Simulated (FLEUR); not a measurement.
# Collinear magnetic orders of EuZn2As2 with FLEUR, part 3 of 3

Aim: find out whether EuZn2As2 carries moments, and which collinear order costs least.

FLEUR MaX-R8.1; PBE with U = 6 eV on Eu f; all-electron FLAPW, Dirac cores, scalar-relativistic bands.

So far, largest spin moment in the muffin-tin sphere (μB): step 2 (run 1 (ferro +)) 6.96; step 3 (order 2, typed as antiferro q=(0,1/2,0) +-) 6.96.

## 5. Spin–orbit coupling, moments along [001]

Level of this step: PBE with U = 6 eV on Eu f; all-electron FLAPW, Dirac cores, scalar-relativistic bands with spin-orbit coupling (FLEUR).

Spin–orbit coupling ties the spins to the lattice and lets orbital moments form.

A new self-consistent run of the start ferro +, with the moments along z. Here n_mmp_mat seeds f states of whole m by Hund's three rules. The k list default-1 (kpts.xml, not shown) is a Γ-centred 10×10×6 mesh.

Input file inp.xml:

```
<?xml version="1.0" encoding="UTF-8" standalone="no"?>
<fleurInput fleurInputVersion="0.39">
   <comment>
      EuZn2As2
   </comment>
   <calculationSetup>
      <cutoffs Kmax="3.6" Gmax="10.8" GmaxXC="10.8" numbands="171"/>
      <scfLoop itmax="120" minDistance="0.0001" maxIterBroyd="15" imix="Anderson" alpha="0.05" precondParam="0.0" spinf="2.0" sdNocoIR="T"/>
      <coreElectrons ctail="T" frcor="F" kcrel="0" coretail_lmax="0"/>
      <xcFunctional name="pbe" relativisticCorrections="F"/>
      <magnetism jspins="2"/>
      <soc l_soc="T" theta="0.0" phi="0.0" spav="F"/>
      <expertModes spex="0" secvar="F"/>
      <geometryOptimization l_f="F" forcealpha="1.0" forcemix="BFGS" epsdisp="0.00001" epsforce="0.00001"/>
      <ldaU l_linMix="F" mixParam="0.05" spinf="1.0"/>
   </calculationSetup>
   <cell>
      <bzIntegration valenceElectrons="71.0" mode="hist" fermiSmearingEnergy="0.0055124">
         <kPointListSelection listName="default-1"/>
         <xi:include xmlns:xi="http://www.w3.org/2001/XInclude" href="kpts.xml"> </xi:include>
      </bzIntegration>
      <xi:include xmlns:xi="http://www.w3.org/2001/XInclude" href="sym.xml"> </xi:include>
      <bulkLattice scale="1.0">
         <bravaisMatrix>
            <row-1>    7.9500911685590090    -0.0000000000377945     0.0000000000000000</row-1>
            <row-2>   -3.9750455842606076     6.8849809143768255     0.0000000000000000</row-2>
            <row-3>    0.0000000000000000     0.0000000000000000    13.3936180668266296</row-3>
         </bravaisMatrix>
      </bulkLattice>
   </cell>
   <atomSpecies>
      <species name="Europium (7.001" element="Eu" atomicNumber="63">
         <mtSphere radius="2.8" gridPoints="925" logIncrement="0.014"/>
         <atomicCutoffs lmax="10" lnonsphr="8"/>
         <electronConfig flipSpins="F">
            <coreConfig>(1s1/2) (2s1/2) (2p1/2) (2p3/2) (3s1/2) (3p1/2) (3p3/2) (4s1/2) (3d3/2) (3d5/2) (4p1/2) (4p3/2) (4d3/2) (4d5/2)</coreConfig>
            <valenceConfig>(5s1/2) (5p1/2) (5p3/2) (6s1/2) (4f5/2) (4f7/2)</valenceConfig>
            <stateOccupation state="(4f5/2)" spinUp="3.0" spinDown="0.0"/>
            <stateOccupation state="(4f7/2)" spinUp="4.0" spinDown="0.0"/>
         </electronConfig>
         <energyParameters s="6" p="6" d="5" f="4"/>
         <ldaU l="3" U="6.0" J="0.0" l_amf="F"/>
         <lo type="SCLO" l="0" n="5" eDeriv="0"/>
         <lo type="SCLO" l="1" n="5" eDeriv="0"/>
      </species>
      <species name="Zinc (Zn)" element="Zn" atomicNumber="30">
         <mtSphere radius="2.33" gridPoints="771" logIncrement="0.016"/>
         <atomicCutoffs lmax="8" lnonsphr="6"/>
         <electronConfig flipSpins="F">
            <coreConfig>(1s1/2) (2s1/2) (2p1/2) (2p3/2) (3s1/2) (3p1/2) (3p3/2)</coreConfig>
            <valenceConfig>(4s1/2) (3d3/2) (3d5/2)</valenceConfig>
         </electronConfig>
         <energyParameters s="4" p="4" d="3" f="4"/>
      </species>
      <species name="Arsenic (As)" element="As" atomicNumber="33">
         <mtSphere radius="2.33" gridPoints="771" logIncrement="0.016"/>
         <atomicCutoffs lmax="8" lnonsphr="6"/>
         <electronConfig flipSpins="F">
            <coreConfig>(1s1/2) (2s1/2) (2p1/2) (2p3/2) (3s1/2) (3p1/2) (3p3/2)</coreConfig>
            <valenceConfig>(4s1/2) (3d3/2) (3d5/2) (4p1/2) (4p3/2)</valenceConfig>
            <stateOccupation state="(4p1/2)" spinUp="0.500000" spinDown="0.500000"/>
            <stateOccupation state="(4p3/2)" spinUp="1.000000" spinDown="1.000000"/>
         </electronConfig>
         <energyParameters s="4" p="4" d="3" f="4"/>
      </species>
   </atomSpecies>
   <atomGroups>
      <atomGroup species="Europium (7.001">
         <relPos label="                   1">.0000000000 .0000000000 .0000000000</relPos>
         <force calculate="T" relaxXYZ="TTT"/>
      </atomGroup>
      <atomGroup species="Zinc (Zn)">
         <relPos label="                   2">-1.000/3.000 1.000/3.000 .3675067300</relPos>
         <relPos label="                   3">1.000/3.000 -1.000/3.000 -.3675067300</relPos>
         <force calculate="T" relaxXYZ="TTT"/>
      </atomGroup>
      <atomGroup species="Arsenic (As)">
         <relPos label="                   4">-1.000/3.000 1.000/3.000 -.2669468700</relPos>
         <relPos label="                   5">1.000/3.000 -1.000/3.000 .2669468700</relPos>
         <force calculate="T" relaxXYZ="TTT"/>
      </atomGroup>
   </atomGroups>
   <output dos="F" band="F" slice="F">
      <bandDOS minEnergy="-.5*Htr" maxEnergy="0.5*Htr" sigma="0.015" storeEVData="T"/>
      <plotting iplot="0" polar="F">
         <plot TwoD="T" vec1="  1.0  0.0  0.0" vec2="  0.0  1.0  0.0" vec3="  0.0  0.0  1.0" zero="  0.0  0.0  0.0" file="plot"/>
      </plotting>
      <moessbauerParams electricFieldGradient="F" isomerShift="F" coreHyperfine="F" valenceHyperfine="F"/>
   </output>
</fleurInput>
```

Input file crystal.txt:

```
EuZn2As2
&input film=F cartesian=F /
4.20700707106  -0.00000000002  0.00000000000
-2.10350353552  3.64337499744  0.00000000000
0.00000000000  0.00000000000  7.08759745260
1.8897261246
1.0 1.0 1.0

5
63 0.00000000000  0.00000000000  0.00000000000 : 7.001
30 0.66666666667  0.33333333333  0.36750673000
30 0.33333333333  0.66666666667  0.63249327000
33 0.66666666667  0.33333333333  0.73305313000
33 0.33333333333  0.66666666667  0.26694687000

&soc 0.0000000 0.0000000 /
&kpt div1=10 div2=10 div3=6 gamma=T /
```

Launch:

```sh
$ OMP_NUM_THREADS=1 inpgen -f crystal.txt > inpgen.log  # inp.xml is then edited as shown
$ OMP_NUM_THREADS=1 mpirun -n 4 fleur_MPI > fleur.log
```

Output:

```text
[banner, memory and clock lines left out]
Welcome to FLEUR        (www.flapw.de)
      MaX-Release 8.1          (www.max-centre.eu)

 ========== k-point set info ==========
 Selected k-point list: default-1
 k-point list type: mesh
 10 x 10 x 6
 Number of k points: 104

 [... set-up left out ...]
 Iteration:     1   Distance:       7.50858520 me/bohr^3
 Iteration:     2   Distance:       6.39500333 me/bohr^3
 Iteration:     3   Distance:       3.81126873 me/bohr^3
 Iteration:     4   Distance:       2.07420493 me/bohr^3
 Iteration:     5   Distance:       1.31396219 me/bohr^3
 Iteration:     6   Distance:       0.72725313 me/bohr^3
 Iteration:     7   Distance:       0.40179823 me/bohr^3
 Iteration:     8   Distance:       0.20920006 me/bohr^3
 Iteration:     9   Distance:       0.06573820 me/bohr^3
 Iteration:    10   Distance:       0.05633036 me/bohr^3
 Iteration:    11   Distance:       0.00967148 me/bohr^3
 Iteration:    12   Distance:       0.00643658 me/bohr^3
 Iteration:    13   Distance:       0.00328036 me/bohr^3
 Iteration:    14   Distance:       0.00160325 me/bohr^3
 Iteration:    15   Distance:       0.00142338 me/bohr^3
 Iteration:    16   Distance:       0.00114237 me/bohr^3
 Iteration:    17   Distance:       0.00044601 me/bohr^3
 Iteration:    18   Distance:       0.00018469 me/bohr^3
 Iteration:    19   Distance:       0.00010709 me/bohr^3
 Iteration:    20   Distance:       0.00003711 me/bohr^3

 ********************************************************************
 Run finished successfully
 Stop message:
   all done
 ********************************************************************

--- out.xml (last complete iteration) ---
<iteration numberForCurrentRun="   20" overallNumber="   20">
         [... left out ...]
         <bandgap value="0.2024000788" units="eV"/>
         <sumValenceSingleParticleEnergies value="-23.3930155486" units="Htr"/>
         <FermiEnergy value="0.2644368512" units="Htr"/>
         [... left out ...]
         <magneticMomentsInMTSpheres units="muBohr">
            <globalMagMoment atomType="1" vec="0.00000   0.00000   6.94953"/>
            <globalMagMoment atomType="2" vec="0.00000   0.00000  -0.00786"/>
            <globalMagMoment atomType="3" vec="0.00000   0.00000  -0.02788"/>
         </magneticMomentsInMTSpheres>
         <orbitalMomentsInMTSpheres units="muBohr">
            <globalMagMoment atomType="1" vec="0.00000   0.00000  -0.01288"/>
            <globalMagMoment atomType="2" vec="0.00000   0.00000   0.00005"/>
            <globalMagMoment atomType="3" vec="0.00000   0.00000  -0.00003"/>
         </orbitalMomentsInMTSpheres>
         [... left out ...]
         <totalEnergy value="   -18967.0278385758" units="Htr">
            <sumOfEigenvalues value="   -11337.3150488338">
               <coreElectrons value="-11313.9220332851"/>
               <valenceElectrons value="-23.3930155486"/>
            </sumOfEigenvalues>
         [... left out ...]
            <freeEnergy value="-18967.0282142680"/>
            <extrapolationTo0K value="-18967.0280264219"/>
         </totalEnergy>
         [... left out ...]
         <ldaUDensityMatrixConvergence>
            <distance spin="1" distance="0.000000"/>
            <distance spin="2" distance="0.000000"/>
         </ldaUDensityMatrixConvergence>
         <densityConvergence units="me/bohr^3">
            <chargeDensity spin="1" distance="0.0000235501"/>
            <chargeDensity spin="2" distance="0.0000179608"/>
            <overallChargeDensity distance="0.0000371114"/>
            <spinDensity distance="0.0000194201"/>
         </densityConvergence>
      </iteration>
```

Elapsed: 13 min, on 4 MPI ranks of Arm Neoverse V1, shared host; peak memory 1.1 GiB.

Spin moment in the muffin-tin sphere by atom:

| atom | spin moment in the muffin-tin sphere (μB) |
| --- | --- |
| Eu1 | 6.95 |
| Zn2 | -0.01 |
| Zn3 | -0.01 |
| As4 | -0.03 |
| As5 | -0.03 |

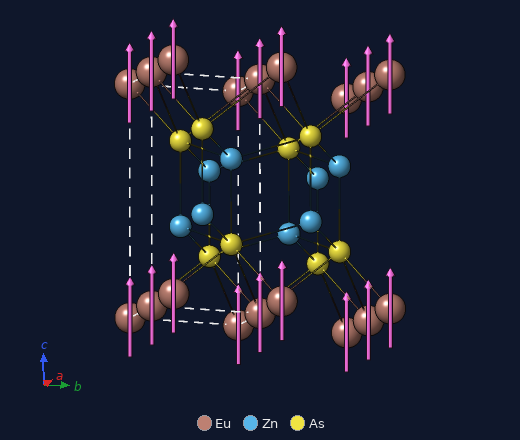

Spin moment in the muffin-tin sphere as arrows, the longest 6.95 μB. Up and down stand for the sign. Arrows give size and sign along the axis of quantisation, drawn up and down the page. Bonds to atoms that aren't drawn are left out. 2×2×1 cells are drawn. Some periodic images of atoms are drawn too.

This step gave:

* free energy: -516119.1307 eV
* program's band gap on this mesh (in a metal only a level spacing): 0.2024 eV
* magnetization: 6.991 μB
* final state: ferromagnetic
* orbital moment along the spin: -0.01288 μB

Orbital moment in the sphere, along the spin axis by atom:

| atom | orbital moment in the sphere, along the spin axis (μB) |
| --- | --- |
| Eu1 | -0.0129 |
| Zn2 | 0.0001 |
| Zn3 | 0.0001 |
| As4 | 0.0000 |
| As5 | 0.0000 |

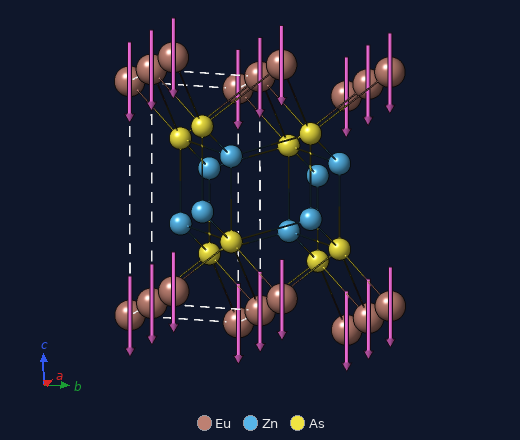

Orbital moment in the sphere, along the spin axis as arrows, the longest 0.0129 μB. Up and down stand for the sign. Arrows give size and sign along the axis of quantisation, drawn up and down the page. Bonds to atoms that aren't drawn are left out. 2×2×1 cells are drawn. Some periodic images of atoms are drawn too.

## 6. What came out

| Property | Result |
| --- | --- |
| lowest state found | ferromagnetic (typed ferro +) |
| largest site spin moment | 6.96 μB |
| next finished state | antiferromagnetic, 2.06 meV a seeded atom higher |
| orbital moment on the atom of largest spin, along its spin (spin–orbit run) | -0.0129 μB |
| spin plus orbital moment | Eu 6.94 μB |

In words: The lowest state found is ferromagnetic, reached from the start ferro +, with moments up to 6.96 μB. The two lowest states lie so close that the mesh, the functional or spin–orbit coupling could swap them. The shell is near half filling, where Hund's rules give no orbital moment. Only 2 starts were tried; other patterns of signs, canted and longer-period orders were not. The f shell is half filled, so the spin-only picture is fair.

Computed beside measured:

| quantity | measured | PBE with U = 6 eV on Eu f, spin plus orbital |
| --- | --- | --- |
| moment (Eu) (μB) | 7 | 6.94 (-0.9 %) |

Measured values from pmc:9427830 (2022).

How well it matches: The moment is off by -0.9 %. No cell relaxation is part of this session.

[Logs and program files are shortened in this print: banners, set-up blocks, solver, clock and traceback lines can be left out without a mark of their own.]

[Logs are printed without paths, hosts, clocks, repeated set-up lines and the standing remarks that a program may print on its own settings, such as how far it seeks lower states.]

[Hosts, paths, dates, database ids (printed as entryN), source tags and the programs' standing remarks are cut or masked in the printed files.]

[Where a cell is said to come from a database of computed structures, the database is the Materials Project.]
